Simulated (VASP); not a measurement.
# Ni3Pb2Se2: phonons from a supercell, part 2 of 3

Wanted: whether Ni3Pb2Se2 is dynamically stable, and its vibrational spectrum. The start is a cell from a database of measured crystal structures.

VASP 6.6.1; PBEsol, spin-polarised from a ferromagnetic start; plane waves and PAW (Pb, Se, Ni).

So far. Step 2 (Relax the host): The run ended after 6 ionic steps, 0.027 eV below its first step, once forces and stress met EDIFFG = -0.02. The relaxed cell has a = 5.562, c = 14.226 Å (conventional setting).

## (3) Tight relaxation

Force constants are second derivatives, so residual forces and stress must first be far smaller than in an ordinary relaxation. Mesh or cutoff differ from the step before, as the input shows, which can move the cell too.

The input, INCAR:

```
SYSTEM = Ni3Pb2Se2
PREC = Accurate
ENCUT = 350
EDIFF = 1E-08
NELM = 120
ISMEAR = 1
SIGMA = 0.2
LREAL = .FALSE.
ALGO = Fast
GGA = PS
NBANDS = 35
ISPIN = 2
MAGMOM = 0 0 0 0 1 1 1
LMAXMIX = 4
LORBIT = 11
LWAVE = .FALSE.
LCHARG = .FALSE.
KPAR = 4
IBRION = 1
NSW = 30
ISIF = 3
EDIFFG = -0.002
POTIM = 0.4
```

The input, POSCAR:

```
Ni3Pb2Se2
1.0
    2.7809496282      1.6055820164      4.7420420734
   -2.7809496282      1.6055820164      4.7420420734
    0.0000000000     -3.2111640329      4.7420420734
Pb Se Ni
2 2 3
Direct
    0.0000000000      0.0000000000      0.0000000000
    0.5000000000      0.5000000000      0.5000000000
    0.7194418108      0.7194418108      0.7194418108
    0.2805581892      0.2805581892      0.2805581892
    0.0000000000      0.5000000000      0.0000000000
    0.5000000000      0.0000000000      0.0000000000
    0.0000000000      0.0000000000      0.5000000000
```

The input, KPOINTS:

```
Automatic mesh
0
Gamma
7 7 7
0 0 0
```

PAW data sets: Pb, Se and Ni (PBE family, release 64).

Command:

```bash
> mpirun -np 4 vasp_std
```

The log of the run:

```text
[banner, memory and clock lines left out]
running    4 mpi-ranks, on    1 nodes
 distrk:  each k-point on    1 cores,    4 groups
 distr:  one band on    1 cores,    1 groups

 POSCAR found type information on POSCAR PbSeNi
 POSCAR found :  3 types and       7 ions
 [... a notice as in an earlier step ...]

 LDA part: xc-table for (Slater+PW92), standard interpolation
 POSCAR, INCAR and KPOINTS ok, starting setup
 FFT: planning ... GRIDC
 FFT: planning ... GRID_SOFT
 FFT: planning ... GRID
 WAVECAR not read
 entering main loop
       N       E                     dE             d eps       ncg     rms          rms(c)
DAV:   1     0.285890439130E+03    0.28589E+03   -0.15906E+04  6160   0.106E+03
DAV:   2    -0.121385665602E+02   -0.29803E+03   -0.28445E+03  6344   0.278E+02
DAV:   3    -0.374168931433E+02   -0.25278E+02   -0.24194E+02  7385   0.908E+01
DAV:   4    -0.382070011233E+02   -0.79011E+00   -0.78626E+00  6913   0.166E+01
DAV:   5    -0.382220236847E+02   -0.15023E-01   -0.15017E-01  7229   0.232E+00    0.214E+01
RMM:   6    -0.430434998111E+02   -0.48215E+01   -0.45534E+01  6160   0.575E+01    0.260E+01
RMM:   7    -0.361418727010E+02    0.69016E+01   -0.14899E+01  6160   0.347E+01    0.661E+00
RMM:   8    -0.360569886878E+02    0.84884E-01   -0.10428E+00  6160   0.436E+00    0.335E+00
RMM:   9    -0.360258117431E+02    0.31177E-01   -0.25638E-01  6160   0.423E+00    0.941E-01
RMM:  10    -0.360276172985E+02   -0.18056E-02   -0.31523E-02  6244   0.107E+00    0.835E-01
RMM:  11    -0.360269157012E+02    0.70160E-03   -0.63301E-03  6228   0.433E-01    0.472E-01
RMM:  12    -0.360270630262E+02   -0.14733E-03   -0.14835E-03  6275   0.222E-01    0.187E-01
RMM:  13    -0.360270722944E+02   -0.92682E-05   -0.40315E-04  6363   0.143E-01    0.627E-02
RMM:  14    -0.360270770686E+02   -0.47743E-05   -0.17807E-04  6642   0.615E-02    0.358E-02
RMM:  15    -0.360270758440E+02    0.12247E-05   -0.33185E-05  6948   0.315E-02    0.168E-02
RMM:  16    -0.360270777498E+02   -0.19059E-05   -0.82732E-06  6960   0.166E-02    0.108E-02
RMM:  17    -0.360270778630E+02   -0.11318E-06   -0.26176E-06  7083   0.976E-03    0.441E-03
RMM:  18    -0.360270777709E+02    0.92063E-07   -0.65680E-07  7238   0.370E-03    0.180E-03
RMM:  19    -0.360270778113E+02   -0.40357E-07   -0.10596E-07  6170   0.181E-03    0.654E-04
RMM:  20    -0.360270778623E+02   -0.50970E-07   -0.30079E-08  4394   0.867E-04    0.297E-04
RMM:  21    -0.360270778536E+02    0.86179E-08   -0.62907E-09  3892   0.564E-04
   1 F= -.36027078E+02 E0= -.36026240E+02  d E =-.360271E+02  mag=    -0.0000
 BRION: g(F)=  0.190E-03 g(S)=  0.144E-04
 bond charge predicted
       N       E                     dE             d eps       ncg     rms          rms(c)
DAV:   1    -0.360272042503E+02   -0.12639E-03   -0.59117E-03  6551   0.325E-01    0.506E-02
RMM:   2    -0.360272219293E+02   -0.17679E-04   -0.38158E-04  6160   0.122E-01    0.277E-02
RMM:   3    -0.360272319351E+02   -0.10006E-04   -0.11169E-04  6160   0.822E-02    0.324E-02
RMM:   4    -0.360272220775E+02    0.98576E-05   -0.32820E-05  6160   0.501E-02    0.106E-02
RMM:   5    -0.360272212345E+02    0.84305E-06   -0.64009E-06  6160   0.140E-02    0.288E-03
RMM:   6    -0.360272212151E+02    0.19361E-07   -0.93616E-07  6342   0.605E-03    0.205E-03
RMM:   7    -0.360272211656E+02    0.49556E-07   -0.22991E-07  6444   0.284E-03    0.470E-04
RMM:   8    -0.360272211676E+02   -0.20450E-08   -0.52215E-08  4885   0.128E-03
   2 F= -.36027221E+02 E0= -.36026360E+02  d E =-.143314E-03  mag=     0.0000
[...]
3 F= -.36027266E+02 E0= -.36026396E+02  d E =-.449705E-04  mag=    -0.0000
[...]
4 F= -.36027324E+02 E0= -.36026421E+02  d E =-.579493E-04  mag=     0.0000
 BRION: g(F)=  0.213E-08 g(S)=  0.239E-05 retain N=  1 mean eig= 1.88
 eig:   1.877
 bond charge predicted
       N       E                     dE             d eps       ncg     rms          rms(c)
DAV:   1    -0.360274447631E+02   -0.12067E-03   -0.13128E-03  7773   0.397E-01    0.107E-01
RMM:   2    -0.360277678265E+02   -0.32306E-03   -0.20896E-03  6160   0.368E-01    0.193E-01
RMM:   3    -0.360273258235E+02    0.44200E-03   -0.89101E-04  6160   0.276E-01    0.215E-02
RMM:   4    -0.360273239485E+02    0.18750E-05   -0.25127E-05  6160   0.290E-02    0.437E-03
RMM:   5    -0.360273242176E+02   -0.26905E-06   -0.51703E-06  6160   0.163E-02    0.682E-03
RMM:   6    -0.360273240178E+02    0.19976E-06   -0.11381E-06  6190   0.846E-03    0.263E-03
RMM:   7    -0.360273241882E+02   -0.17042E-06   -0.33046E-07  6262   0.397E-03    0.226E-03
RMM:   8    -0.360273242146E+02   -0.26385E-07   -0.12045E-07  5807   0.267E-03    0.247E-04
RMM:   9    -0.360273242093E+02    0.53060E-08   -0.35430E-08  4745   0.803E-04
   5 F= -.36027324E+02 E0= -.36026427E+02  d E =-.121961E-06  mag=    -0.0000
 BRION: g(F)=  0.220E-06 g(S)=  0.355E-06 retain N=  2 mean eig= 4.73
 eig:   1.471  7.983
 reached required accuracy - stopping structural energy minimisation
```

It took 4.1 min on 4 MPI ranks of AMD EPYC 9R14 (Zen 4), shared host; peak memory 1.4 GiB; 16 min of CPU time.

From OUTCAR (step 3):

```text
  LATTYP: Found a trigonal (rhomboedric) cell.
 ALAT       =     5.7270007396
 COS(alpha) =     0.5284130677

The static configuration has the point symmetry D_3d.

 Found     44 irreducible k-points:

   k-points           NKPTS =     44   k-points in BZ     NKDIM =     44   number of bands    NBANDS=     35

   ENCUT  =  350.0 eV  25.72 Ry    5.07 a.u.   8.74  8.74  8.74*2*pi/ulx,y,z

   NELECT =      50.0000    total number of electrons

 E-fermi :   6.6314

 spin component 1
 k-point     1 :       0.0000    0.0000    0.0000
  band No.  band energies     occupation
    ...
     24       5.9124      1.00000
     25       6.1367      1.00130
     26       6.4268      1.02738
     27       6.4409      1.01952
     28       6.4409      1.01952
     29       9.9737     -0.00000
     30       9.9737     -0.00000
     31      10.3715     -0.00000
     32      10.3715     -0.00000
     33      10.5200     -0.00000
    ...

 k-point     2 :       0.1429    0.0000    0.0000
  band No.  band energies     occupation
    ...
     23       5.6295      1.00000
     24       6.0537      1.00017
     25       6.2073      1.00531
     26       6.5548      0.79941
     27       6.5566      0.79353
     28       6.9119     -0.03168
     29       9.5662     -0.00000
     30       9.8969     -0.00000
     31      10.0832     -0.00000
     32      10.7292      0.00000
    ...

 k-point     3 :       0.2857    0.0000    0.0000
  band No.  band energies     occupation
    ...
     21       5.4792      1.00000
     22       5.6100      1.00000
     23       5.7017      1.00000
     24       6.0846      1.00038
     25       6.3994      1.03476
     26       6.7721      0.03900
     27       7.0015     -0.01258
     28       8.2603     -0.00000
     29       8.7850     -0.00000
     30       9.6312     -0.00000
    ...

 k-point     4 :       0.4286    0.0000    0.0000
  band No.  band energies     occupation
    ...
     21       5.5435      1.00000
     22       5.5829      1.00000
     23       5.8368      1.00000
     24       6.1831      1.00339
     25       6.5118      0.91926
     26       6.7462      0.09203
     27       7.8107     -0.00000
     28       8.5309     -0.00000
     29       8.9600     -0.00000
     30       9.3288     -0.00000
    ...

  Total       -0.0056655     -0.0056655      0.0004496      0.0000000     -0.0000000      0.0000000
  in kB       -0.0715541     -0.0715541      0.0056781      0.0000000     -0.0000000      0.0000000
  external PRESSURE =      -0.0458101 kB  Pullay stress =       0.0000000 kB

  energy-cutoff  :      350.00
  volume of cell :      126.86
      direct lattice vectors                 reciprocal lattice vectors
     2.778782937  1.604331077  4.742577777     0.179934889  0.103885457  0.070285264
    -2.778782937  1.604331077  4.742577777    -0.179934889  0.103885457  0.070285264
     0.000000000 -3.208662153  4.742577777     0.000000000 -0.207770913  0.070285264

 POSITION                                       TOTAL-FORCE (eV/Angst)
 -----------------------------------------------------------------------------------
      0.00000     -0.00000     -0.00000         0.000000      0.000000     -0.000000
      0.00000     -0.00000      7.11387         0.000000      0.000000     -0.000000
      0.00000     -0.00000     10.23163        -0.000000      0.000000     -0.001688
      0.00000     -0.00000      3.99611         0.000000     -0.000000      0.001688
     -1.38939      0.80217      2.37129        -0.000000      0.000000     -0.000000
      1.38939      0.80217      2.37129         0.000000      0.000000      0.000000
      0.00000     -1.60433      2.37129        -0.000000      0.000000     -0.000000
 -----------------------------------------------------------------------------------
    total drift:                               -0.000000      0.000000     -0.000000

  FREE ENERGIE OF THE ION-ELECTRON SYSTEM (eV)
  ---------------------------------------------------
  free  energy   TOTEN  =       -36.0273242093 eV

  energy  without entropy=      -36.0246318444  energy(sigma->0) =      -36.02642675

 total charge
# of ion       s       p       d       tot
------------------------------------------
    1        1.731   1.343   0.153   3.227
    2        1.709   1.467   0.168   3.343
    3        1.457   2.346   0.080   3.883
    4        1.457   2.346   0.080   3.883
    5        0.424   0.439   8.478   9.341
    6        0.424   0.439   8.478   9.341
    7        0.424   0.439   8.478   9.341
--------------------------------------------------
tot          7.627   8.818  25.914  42.359

 magnetization (x)
# of ion       s       p       d       tot
------------------------------------------
    1       -0.000  -0.000  -0.000  -0.000
    2       -0.000  -0.000   0.000  -0.000
    3        0.000  -0.000   0.000  -0.000
    4        0.000  -0.000   0.000  -0.000
    5        0.000   0.000   0.000   0.000
    6        0.000   0.000   0.000   0.000
    7        0.000   0.000   0.000   0.000
--------------------------------------------------
tot          0.000  -0.000   0.000   0.000

[... 3 parts as in an earlier step ...]

[... 6 further parts left out ...]
```

Little changed from the start: no atom moved by 0.005 Å and no cell edge by 0.1 %.

This step gave:

| Item | Value |
| --- | --- |
| electronic cycles | 60 |
| Fermi energy | 6.631 eV |
| pressure | -0.004581 GPa |

The run ended after 5 ionic steps, 0.000 eV below its first step, once forces and stress met EDIFFG = -0.002.

## (4) Force constants in the supercell

System of this step: Ni3Pb2Se2. Symmetry: R-3m, No. 166, trigonal system. Conventional cell: a = 5.558 Å, b = 5.558 Å, c = 14.228 Å, α = 90.00°, β = 90.00°, γ = 120.00°. Nearest to Pb lie 6 Ni at 2.86 Å and 6 Se at 3.29 Å. Nearest to Pb lie 6 Ni at 2.78 Å and 2 Se at 3.12 Å. Nearest to Se lie 3 Ni at 2.28 Å and 4 Pb at 3.12 to 3.29 Å. Ni has 2 Se at 2.28 Å nearest. Farther neighbours and most contacts between anions are not listed.

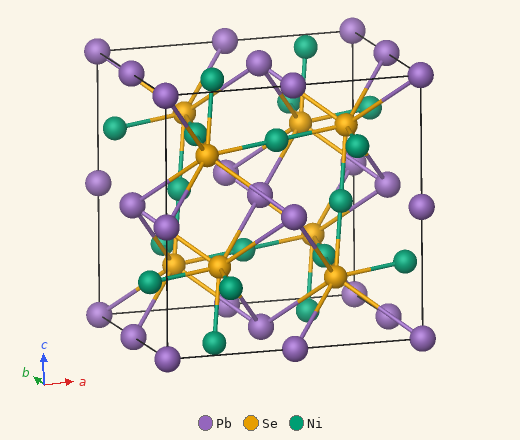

The cell of this step (lead purple, selenium orange, nickel teal). Bonds to atoms that aren't drawn are left out. Some periodic images of atoms are drawn too.

Each independent atom is moved by 0.015 Å both ways; the forces give the force constants out to half the supercell.

The input, INCAR:

```
SYSTEM = Ni3Pb2Se2
PREC = Accurate
ENCUT = 350
EDIFF = 1E-07
NELM = 120
ISMEAR = 1
SIGMA = 0.2
LREAL = .FALSE.
ALGO = Fast
GGA = PS
ISPIN = 2
MAGMOM = 0 0 0 0 0 0 0 0 0 0 0 0 0 0 0 0 1 1 1 1 1 1 1 1 1 1 1 1
LMAXMIX = 4
LWAVE = .FALSE.
LCHARG = .FALSE.
KPAR = 4
IBRION = 6
NSW = 1
NFREE = 2
POTIM = 0.015
ISIF = 0
ADDGRID = .TRUE.
```

The input, POSCAR:

```
Ni3Pb2Se2
1.0
   -5.5575658740     -3.2086621534      4.7425777773
    5.5575658740     -3.2086621534      4.7425777773
    0.0000000000      6.4173243066      4.7425777773
Pb Se Ni
8 8 12
Direct
    0.0000000000      0.0000000000      0.0000000000
    0.5000000000      0.5000000000      0.0000000000
    0.5000000000      0.0000000000      0.5000000000
    0.0000000000      0.5000000000      0.5000000000
    0.5000000000      0.5000000000      0.5000000000
    0.0000000000      0.0000000000      0.5000000000
    0.0000000000      0.5000000000      0.0000000000
    0.5000000000      0.0000000000      0.0000000000
    0.7191326375      0.7191326375      0.7191326375
    0.2191326375      0.2191326375      0.7191326375
    0.2191326375      0.7191326375      0.2191326375
    0.7191326375      0.2191326375      0.2191326375
    0.2808673625      0.2808673625      0.2808673625
    0.7808673625      0.7808673625      0.2808673625
    0.7808673625      0.2808673625      0.7808673625
    0.2808673625      0.7808673625      0.7808673625
    0.2500000000      0.0000000000      0.2500000000
    0.7500000000      0.5000000000      0.2500000000
    0.7500000000      0.0000000000      0.7500000000
    0.2500000000      0.5000000000      0.7500000000
    0.0000000000      0.2500000000      0.2500000000
    0.5000000000      0.7500000000      0.2500000000
    0.5000000000      0.2500000000      0.7500000000
    0.0000000000      0.7500000000      0.7500000000
    0.2500000000      0.2500000000      0.0000000000
    0.7500000000      0.7500000000      0.0000000000
    0.7500000000      0.2500000000      0.5000000000
    0.2500000000      0.7500000000      0.5000000000
```

The input, KPOINTS:

```
Automatic mesh
0
Gamma
4 4 4
0 0 0
```

Command:

```bash
> mpirun -np 4 vasp_std
```

The log of the run:

```text
[banner, memory and clock lines left out]
running    4 mpi-ranks, on    1 nodes
 distrk:  each k-point on    1 cores,    4 groups
 distr:  one band on    1 cores,    1 groups

 POSCAR found type information on POSCAR PbSeNi
 POSCAR found :  3 types and      28 ions
|                                                                             |
|               ----> ADVICE to this user running VASP <----                  |
|                                                                             |
|     You have a (more or less) 'large supercell' and for larger cells it     |
|     might be more efficient to use real-space projection operators.         |
|     Therefore, try LREAL= Auto in the INCAR file.                           |
|     Mind: For very accurate calculation, you might also keep the            |
|     reciprocal projection scheme (i.e. LREAL=.FALSE.).                      |
|                                                                             |

 [... a notice as in an earlier step ...]

 LDA part: xc-table for (Slater+PW92), standard interpolation
 POSCAR, INCAR and KPOINTS ok, starting setup
 FFT: planning ... GRIDC
 FFT: planning ... GRID_SOFT
 FFT: planning ... GRID
 WAVECAR not read
 entering main loop
       N       E                     dE             d eps       ncg     rms          rms(c)
DAV:   1     0.135209377873E+04    0.13521E+04   -0.62304E+04  6552   0.120E+03
DAV:   2     0.311308491613E+02   -0.13210E+04   -0.12700E+04  6594   0.326E+02
DAV:   3    -0.140356344646E+03   -0.17149E+03   -0.16010E+03  7332   0.131E+02
DAV:   4    -0.152492322537E+03   -0.12136E+02   -0.11848E+02  7720   0.334E+01
DAV:   5    -0.152897263771E+03   -0.40494E+00   -0.40244E+00  7872   0.621E+00    0.428E+01
RMM:   6    -0.170563814146E+03   -0.17667E+02   -0.20820E+02  6552   0.671E+01    0.511E+01
RMM:   7    -0.144410361520E+03    0.26153E+02   -0.68145E+01  6552   0.417E+01    0.133E+01
RMM:   8    -0.144401194594E+03    0.91669E-02   -0.65266E+00  6552   0.665E+00    0.844E+00
RMM:   9    -0.144074031928E+03    0.32716E+00   -0.22860E+00  6553   0.742E+00    0.202E+00
RMM:  10    -0.144096422180E+03   -0.22390E-01   -0.26214E-01  6934   0.161E+00    0.171E+00
RMM:  11    -0.144097625853E+03   -0.12037E-02   -0.50168E-02  6942   0.514E-01    0.134E+00
RMM:  12    -0.144096547095E+03    0.10788E-02   -0.16584E-02  6581   0.425E-01    0.534E-01
RMM:  13    -0.144096364053E+03    0.18304E-03   -0.44012E-03  6823   0.281E-01    0.811E-02
RMM:  14    -0.144096376197E+03   -0.12144E-04   -0.16007E-03  7608   0.897E-02    0.707E-02
RMM:  15    -0.144096371674E+03    0.45234E-05   -0.29287E-04  7727   0.403E-02    0.303E-02
RMM:  16    -0.144096370671E+03    0.10032E-05   -0.44068E-05  7735   0.202E-02    0.142E-02
RMM:  17    -0.144096371832E+03   -0.11614E-05   -0.10410E-05  8156   0.743E-03    0.732E-03
RMM:  18    -0.144096372807E+03   -0.97509E-06   -0.20709E-06  7149   0.399E-03    0.315E-03
RMM:  19    -0.144096372926E+03   -0.11892E-06   -0.45801E-07  4954   0.201E-03    0.233E-03
RMM:  20    -0.144096372842E+03    0.84476E-07   -0.10617E-07  3890   0.118E-03
   1 F= -.14409637E+03 E0= -.14409148E+03  d E =-.146849E-01  mag=     0.0003
 Found     8 degrees of freedom:
 Finite differences POTIM= 0.01500 DOF=   8
 bond charge predicted
       N       E                     dE             d eps       ncg     rms          rms(c)
DAV:   1    -0.144095863210E+03    0.50972E-03   -0.34252E-02 12762   0.385E-01    0.703E-02
RMM:   2    -0.144096012975E+03   -0.14977E-03   -0.14469E-03 12096   0.137E-01    0.862E-02
RMM:   3    -0.144096016476E+03   -0.35004E-05   -0.33719E-04 12111   0.705E-02    0.654E-02
RMM:   4    -0.144096015330E+03    0.11459E-05   -0.87692E-05 12228   0.357E-02    0.460E-02
RMM:   5    -0.144096006624E+03    0.87054E-05   -0.43751E-05 12112   0.291E-02    0.268E-02
RMM:   6    -0.144096005508E+03    0.11166E-05   -0.11818E-05 12574   0.121E-02    0.323E-03
RMM:   7    -0.144096006061E+03   -0.55328E-06   -0.40377E-06 12891   0.610E-03    0.713E-03
RMM:   8    -0.144096005749E+03    0.31172E-06   -0.12774E-06 11308   0.461E-03    0.277E-03
RMM:   9    -0.144096005743E+03    0.59554E-08   -0.55055E-07  9996   0.226E-03
   2 F= -.14409601E+03 E0= -.14409111E+03  d E =-.146821E-01  mag=     0.0000
[... from here on, the cycles between the ionic steps are left out ...]
   3 F= -.14409601E+03 E0= -.14409111E+03  d E =-.146800E-01  mag=     0.0000
   4 F= -.14409585E+03 E0= -.14409096E+03  d E =-.146662E-01  mag=     0.0000
   5 F= -.14409585E+03 E0= -.14409096E+03  d E =-.146654E-01  mag=    -0.0000
   6 F= -.14409573E+03 E0= -.14409084E+03  d E =-.146806E-01  mag=     0.0000
   7 F= -.14409573E+03 E0= -.14409084E+03  d E =-.146787E-01  mag=     0.0000
   8 F= -.14409605E+03 E0= -.14409115E+03  d E =-.146838E-01  mag=     0.0000
   9 F= -.14409605E+03 E0= -.14409115E+03  d E =-.146843E-01  mag=     0.0000
  10 F= -.14409547E+03 E0= -.14409058E+03  d E =-.146784E-01  mag=     0.0000
  11 F= -.14409547E+03 E0= -.14409058E+03  d E =-.146764E-01  mag=    -0.0000
  12 F= -.14409493E+03 E0= -.14409025E+03  d E =-.140497E-01  mag=     0.0000
  13 F= -.14409487E+03 E0= -.14408977E+03  d E =-.153083E-01  mag=    -0.0000
  14 F= -.14409558E+03 E0= -.14409069E+03  d E =-.146866E-01  mag=    -0.0000
  15 F= -.14409558E+03 E0= -.14409069E+03  d E =-.146870E-01  mag=    -0.0000
  16 F= -.14409560E+03 E0= -.14409071E+03  d E =-.146737E-01  mag=     0.0000
 Finite differences progress:
  Degree of freedom:   8/  8
  Displacement:        1/  2
  Total:              15/ 16
 bond charge predicted
       N       E                     dE             d eps       ncg     rms          rms(c)
DAV:   1    -0.144094250421E+03    0.13490E-02   -0.31632E+00 12096   0.440E+00    0.261E-01
RMM:   2    -0.144095935426E+03   -0.16850E-02   -0.17162E-02 12096   0.558E-01    0.326E-01
RMM:   3    -0.144095840092E+03    0.95334E-04   -0.49490E-03 12120   0.301E-01    0.216E-01
RMM:   4    -0.144095845652E+03   -0.55595E-05   -0.16262E-03 12116   0.169E-01    0.190E-01
RMM:   5    -0.144095659704E+03    0.18595E-03   -0.83965E-04 12125   0.133E-01    0.101E-01
RMM:   6    -0.144095640861E+03    0.18843E-04   -0.35938E-04 12114   0.815E-02    0.743E-02
RMM:   7    -0.144095627879E+03    0.12982E-04   -0.17446E-04 12105   0.595E-02    0.667E-02
RMM:   8    -0.144095598674E+03    0.29205E-04   -0.79180E-05 12111   0.397E-02    0.194E-02
RMM:   9    -0.144095601215E+03   -0.25410E-05   -0.27921E-05 12671   0.180E-02    0.205E-02
RMM:  10    -0.144095598904E+03    0.23109E-05   -0.91922E-06 12090   0.127E-02    0.504E-03
RMM:  11    -0.144095599663E+03   -0.75934E-06   -0.48375E-06 13043   0.602E-03    0.880E-03
RMM:  12    -0.144095599233E+03    0.43006E-06   -0.10580E-06 10709   0.408E-03    0.199E-03
RMM:  13    -0.144095599286E+03   -0.52976E-07   -0.49581E-07  9483   0.189E-03
  17 F= -.14409560E+03 E0= -.14409071E+03  d E =-.146735E-01  mag=     0.0000
 Finite differences progress:
  Degree of freedom:   8/  8
  Displacement:        2/  2
  Total:              16/ 16
```

The job ended after 1.8 h (4 MPI ranks; peak memory 12 GiB).

[end of part 2 of 3]

[Lines on the potential files, build, host, timing and source positions are cut from VASP's logs without a mark.]

[Logs are printed without paths, hosts, clocks, repeated set-up lines and the standing remarks that a program may print on its own settings, such as how far it seeks lower states.]

[Hosts, paths, dates, database ids (printed as entryN), source tags and the programs' standing remarks are cut or masked in the printed files.]

[Runs that stopped without an error message from VASP are left out.]
